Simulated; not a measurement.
# TaC: electron–phonon coupling and the meshes behind it

TaC, cubic, space group Fm3̄m (No. 225); a = 4.476 Å. Computed with PBE. λ is the coupling constant of electrons and phonons, and the mesh of the coupling is the one on which the scattering of electrons was summed.

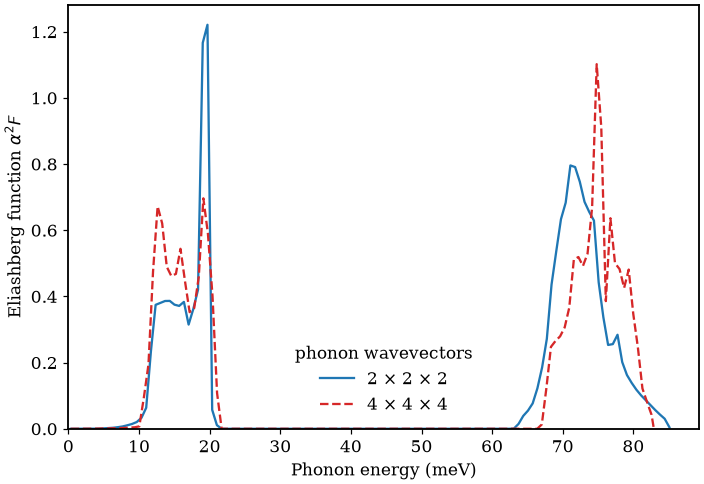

| phonon wavevectors | k-points | mesh of the coupling | λ | resistivity at 300 K (μΩ cm) |
| --- | --- | --- | --- | --- |
| 2 × 2 × 2 | 6 × 6 × 6 | 12 × 12 × 12 | 0.733 | 13.9 |
| 4 × 4 × 4 | 12 × 12 × 12 | 20 × 20 × 20 | 0.802 | 16.6 |

From the coarser to the finer set of meshes λ goes from 0.733 to 0.802, a change of 9.5 %. The meshes of electrons and phonons grow together, so the change belongs to both. Halving the mesh of the coupling within the last run changes λ by 4 %, so it is settled no better than that. How far the last value still is from that of endlessly fine meshes can't be read off these runs.

Spin–orbit coupling is left out; with Ta in the crystal it can change these values noticeably.

What the underlying runs cost (DFPT phonons and electron-phonon coupling, PBE, TaC, 2 atoms, cutoff 420 eV), all on 4 threads of Intel Xeon Platinum 8259CL at 2.50GHz (Skylake/Cascade Lake), shared host:

| k-mesh | q-mesh | dense mesh | wall time |
| --- | --- | --- | --- |
| 6×6×6 | 2×2×2 | 12×12×12 | 27 s |
| 12×12×12 | 4×4×4 | 20×20×20 | 7.3 min |
